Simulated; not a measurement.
Single-point calculation, with input and output: SnO

The run: single-point calculation of SnO (C2/m, 4 atoms in the cell). Method and program: DFT, PBE, dispersion d3bj, plane waves, PAW, Ueff = 40 eV on Sn p, no spin polarisation.

The structure derives from an entry of the Crystallography Open Database. Some settings of this run were made unusual or wrong on purpose.

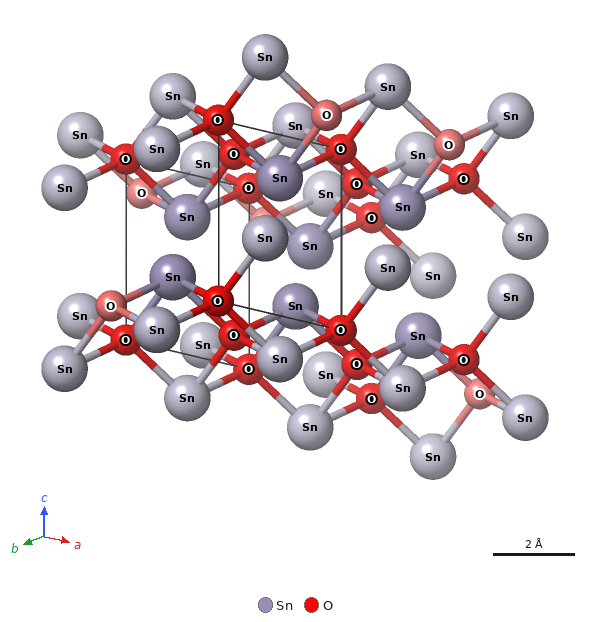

Fig. 1: The input geometry (ball-and-stick view of the cell of the calculation, repeated 2 × 1 × 1, seen at an oblique angle; neighbours outside the cell are drawn fainter). An atom can appear more than once, as a periodic image.

### Outcome

- outcome: converged
- space group (tolerance 0.01 Å): C2/m (12)
- electrons treated: 40
- free energy: −13153.6339 eV
- Fermi energy: 14.853 eV
- gap on the k-point mesh: 2.42 eV
- pressure: 50.57 GPa
- largest force (length of the vector): 1.108 eV/Å
- hardware: 2 threads of AMD EPYC (Zen 3), 32 GiB of memory available, shared host
- wall time: 23 s (CPU time 46 s)
- peak memory: 1.2 GiB

### What went wrong

The input was spoiled on purpose: an enormous or negative U (`hamiltonian.hubbard`). Such a U drives the occupations to unphysical values. The program still converged, but the numbers can't be taken as results for the intended system.

### Input file
```yaml
crystal:
  lattice:
    - [3.8370963224, 0.0, 0.0]
    - [0.0, 3.8370963224, 0.0]
    - [0.0, 0.0, 4.7621285948]
  atoms:
    - { symbol: Sn, position: [0.0092140869, 0.5092140869, 0.2432422113] }
    - { symbol: Sn, position: [0.4907859131, -0.0092140869, 0.7567577887] }
    - { symbol: O, position: [-0.0012551351, 0.0012551351, 0.0] }
    - { symbol: O, position: [0.5012551351, 0.4987448649, 0.0] }
basis:
  ecutwfc: 420
kpoints:
  mp_grid: { grid: [12, 12, 10] }
hamiltonian:
  xc: pbe
  dispersion: d3bj
  hubbard: { sites: [{ species: Sn, l: p, u_eff: 40.0 }] }
scf:
  occupations: { method: gaussian, width: 0.15 }
  max_iter: 60
output:
  forces: true
  eigenvalues: true
  stress: true
```

Launched with:
```bash
dft run input.yaml --threads 2 --pin off --max-ram 5120MiB --backend cpu --events-out ev --progress --plain --runs-dir out
```

### Output
```
Sn: projections on atomic orbitals take those of the free atom [Kr] 4d10 5s2 5p2, of charge +0.00 (hamiltonian.pseudopotentials.projection_atoms); the dataset's partial waves leave at most 5.0e-6 of an orbital's norm unspanned inside its sphere
O: projections on atomic orbitals take those of the free atom [He] 2s2 2p4, of charge +0.00 (hamiltonian.pseudopotentials.projection_atoms); the dataset's partial waves leave at most 1.9e-8 of an orbital's norm unspanned inside its sphere
Engine: dft, x86_64-unknown-linux-gnu
Pseudopotentials: kind: paw
Pseudopotential: Sn, paw, valence charge 14, recommended cutoff 420 eV (normal), Sn.paw
Pseudopotential: O, paw, valence charge 6, recommended cutoff 420 eV (normal), O.paw
Functional definition: PBE
  parameter kappa = 0.804
  parameter beta = 0.06672455060314922
  exchange = pbe_x(kappa = kappa, mu = beta*pi^2/3)
  correlation = pbe_c(beta = beta)
Crystal: 4 atoms, lattice volume = 70.114 Å³
Basis set: ecut = 420 eV, 1359 PW (Γ), exchange–correlation on 54×54×64 points (8 copies of the dense FFT grid, shifted against one another)
Bands: 24, of which v1, the nominal top of the filled ones, is band 20 counted from 1 (19 counted from 0)
Symmetry: 4 space group operations
Space group: C2/m (ITA 12), of the structure as read, at distance tolerance 4.1e-5 Å
k-points: 398 of 1440
Non-local potential: Sn, projectors of the file, l = 0: 2, l = 1: 2, l = 2: 2, l = 3: 2
Non-local potential: O, projectors of the file, l = 0: 2, l = 1: 2, l = 2: 1
PAW form: soft (Blöchl's): semilocal exchange-correlation on the pseudo side does not see the compensation charge
PAW one-centre angular grid: Sn, 590 points (default); XC on 64 Gauss nodes
PAW one-centre angular grid: O, 110 points (default); XC on 64 Gauss nodes
Initial density: superposition of atomic densities (chi_scale 0.1, normalization cell, long waves of neutral atoms under a Hubbard term (reshape's long-wave potential 0.15 eV rms, cloud 2.05 Å wide))
Initial wavefunctions: pseudopotential atomic-orbital guess
Functional: x = pbe(κ = 0.804, μ = 0.2195149727645171), c = pbe(β = 0.06672455060314922)
SCF iter   1: F=—  HF=-13143.226603 eV  |F-HF|=—  |Δ(HF+E_count)|=         —  Δρ=9.93e-2  dr2=8.71e0  ethr=3.10e-3  ⟨swp⟩=6.4  Hψ=46820  notcnv=0
preconditioner: auto → Resta (q_TF=auto, 2.485 Å⁻¹)  ε∞=2.6  [insulator: Δε(μ)=4.838 eV  Ē_g=21.892 eV  σ=0.150 eV  W_gap=1.00  n_scr=18 (ndim 8)  ℏωp=28.0 eV  f_vac=0.000  D(μ)=0.00/eV (n_scr^D=0)  ε∞_Penn≈2.6]
SCF iter   2: F=—  HF=-13149.191284 eV  |F-HF|=—  |Δ(HF+E_count)|=    5.96e0  Δρ=3.96e-2  dr2=1.98e0  ethr=3.10e-3  ⟨swp⟩=5.6  Hψ=28382  notcnv=0  defer=3
SCF iter   3: F=—  HF=-13153.566906 eV  |F-HF|=—  |Δ(HF+E_count)|=    4.38e0  Δρ=2.16e-2  dr2=4.01e-1  ethr=3.10e-3  ⟨swp⟩=6.3  Hψ=25171  notcnv=0  defer=16
SCF iter   4: F=—  HF=-13153.637540 eV  |F-HF|=—  |Δ(HF+E_count)|=   7.06e-2  Δρ=1.04e-2  dr2=6.62e-2  ethr=1.00e-3  ⟨swp⟩=3.7  Hψ=20791  notcnv=0  defer=7
SCF iter   5: F=—  HF=-13153.632268 eV  |F-HF|=—  |Δ(HF+E_count)|=   5.27e-3  Δρ=1.59e-3  dr2=3.05e-3  ethr=1.66e-4  ⟨swp⟩=2.7  Hψ=16580  notcnv=0  defer=2
SCF iter   6: F=—  HF=-13153.633916 eV  |F-HF|=—  |Δ(HF+E_count)|=   1.65e-3  Δρ=1.01e-3  dr2=1.15e-3  ethr=7.61e-6  ⟨swp⟩=2.7  Hψ=18937  notcnv=0
SCF iter   7: F=—  HF=-13153.633925 eV  |F-HF|=—  |Δ(HF+E_count)|=   8.76e-6  Δρ=4.42e-4  dr2=2.02e-4  ethr=2.88e-6  ⟨swp⟩=2.4  Hψ=15271  notcnv=0
SCF iter   8: F=—  HF=-13153.633900 eV  |F-HF|=—  |Δ(HF+E_count)|=   2.44e-5  Δρ=3.94e-5  dr2=1.32e-6  ethr=5.05e-7  ⟨swp⟩=3.6  Hψ=18877  notcnv=0
SCF iter   9: F=—  HF=-13153.633902 eV  |F-HF|=—  |Δ(HF+E_count)|=   1.77e-6  Δρ=2.68e-5  dr2=6.50e-7  ethr=3.31e-9  ⟨swp⟩=3.1  Hψ=19288  notcnv=0
SCF iter  10: F=-13153.633902 eV  HF=-13153.633902 eV  |F-HF|=2.59e-9  |Δ(HF+E_count)|=   1.50e-7  Δρ=3.83e-6  dr2=7.37e-9  ethr=2.50e-10  ⟨swp⟩=10.8  Hψ=81133  notcnv=0
SCF 1 converged in 10 iterations: F = -13153.633902 eV  dr2 = 7.37e-9
  greatest PAW one-centre occupation: 0.995 electrons in one spin orbital (limit 2), on the Sn atom at site 1 (counted from 0), in its partial waves of l = 2
```

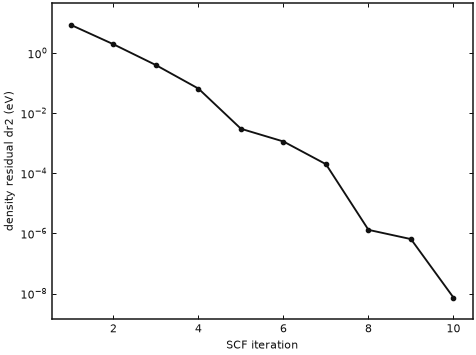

Fig. 2: Convergence of the self-consistent field: density residual dr2 against the SCF iteration. The residual falls at every step.

```
SCF converged after 10 iterations
Free energy (F): -13153.633902 eV
Harris-Foulkes:  -13153.633902 eV  (|F-HF|=2.59e-9)
Internal energy: -13153.633902 eV  (E = F + TS)
E sigma→0 (E₀):  -13153.633902 eV
Fermi energy:    14.853250 eV
--- Per-component energies (eV) ---
  E_band       = -81.273798
  E_kinetic    = 761.795464
  E_local      = -2700.093549  (includes V_loc(G=0)·N_el)
  E_nonlocal   = 33.507605
  E_hartree    = 1485.627125
  E_xc         = -925.983817
  E_vxc        = -395.789701  (∫ρ·V_xc dr)
  E_hubbard    = 12.979186  (on-site DFT+U / exact-exchange correction)
  E_vhub       = 12.129010  (the Hubbard potential's part of the band-sum identity)
  E_paw        = -8579.267731  (= ΣΔE_a)
  E_vpaw       = -764.083522  (= ΣTr[D̂ρ^β])
  E_aug_tail   = 0.005100  (compensation charges beyond the density's cutoff)
  E_ewald      = -3241.264304
  E_disp       = -0.938981  (pairwise vdW)
  E_smearing   = -0.000000  (= −TS)
  E_closure    = 0.000000  (closes the sum)
  Σ components = -13153.633902   (vs F -13153.633902, Δ=0.00e0)
--- Forces (eV/Å), atoms counted from 1 ---
  atom   1  Sn    -0.38451249    -0.38451249     0.96495781
  atom   2  Sn     0.38451249     0.38451249    -0.96495781
  atom   3  O     -0.15554394     0.15554394     0.00000000
  atom   4  O      0.15554394    -0.15554394     0.00000000
  max |Σ_I F_I| component: 1.11e-16 eV/Å
--- Stress (GPa, compression-positive) ---
       62.266159       0.005422      -0.764357
        0.005422      62.266159      -0.764357
       -0.764357      -0.764357      27.179826
  P = ⅓ Tr σ = 50.5707 GPa (505.707 kbar)
--- Band table (eV; the first three rows and the last of 398) ---
  k-point 0: bands = ["-11.6922", "-11.6274", "-11.6246", "-11.6234", "-11.5610", "-11.5552", "-11.5418", "-11.5200", "-11.5198", "-11.4994", "-5.1985", "-2.4273", "3.9830", "5.8066", "10.3246", "10.3252", "11.0462", "11.8056", "12.4692", "12.4813", "16.0601", "17.5952", "20.8631", "22.7638"]
  k-point 1: bands = ["-11.6903", "-11.6253", "-11.6213", "-11.6205", "-11.5620", "-11.5541", "-11.5440", "-11.5219", "-11.5216", "-11.5007", "-4.8724", "-2.4274", "3.8662", "6.0177", "10.3470", "10.3485", "11.0022", "11.8666", "12.4610", "12.4722", "16.1946", "17.6032", "21.2521", "22.8343"]
  k-point 2: bands = ["-11.6852", "-11.6189", "-11.6131", "-11.6124", "-11.5651", "-11.5510", "-11.5500", "-11.5273", "-11.5269", "-11.5045", "-4.2158", "-2.4275", "3.6375", "6.4892", "10.4088", "10.4091", "10.8947", "11.9931", "12.4372", "12.4459", "16.5589", "17.6769", "22.1774", "23.0273"]
  k-point 397: bands = ["-11.6295", "-11.6283", "-11.5655", "-11.5623", "-11.5494", "-11.5447", "-11.5357", "-11.5292", "-11.4942", "-11.4935", "-1.3396", "-1.3183", "3.1734", "3.1902", "11.1112", "11.1122", "12.9543", "12.9567", "12.9920", "12.9921", "19.9007", "19.9540", "22.4334", "22.4809"]
Occupation matrices written to [file]
```
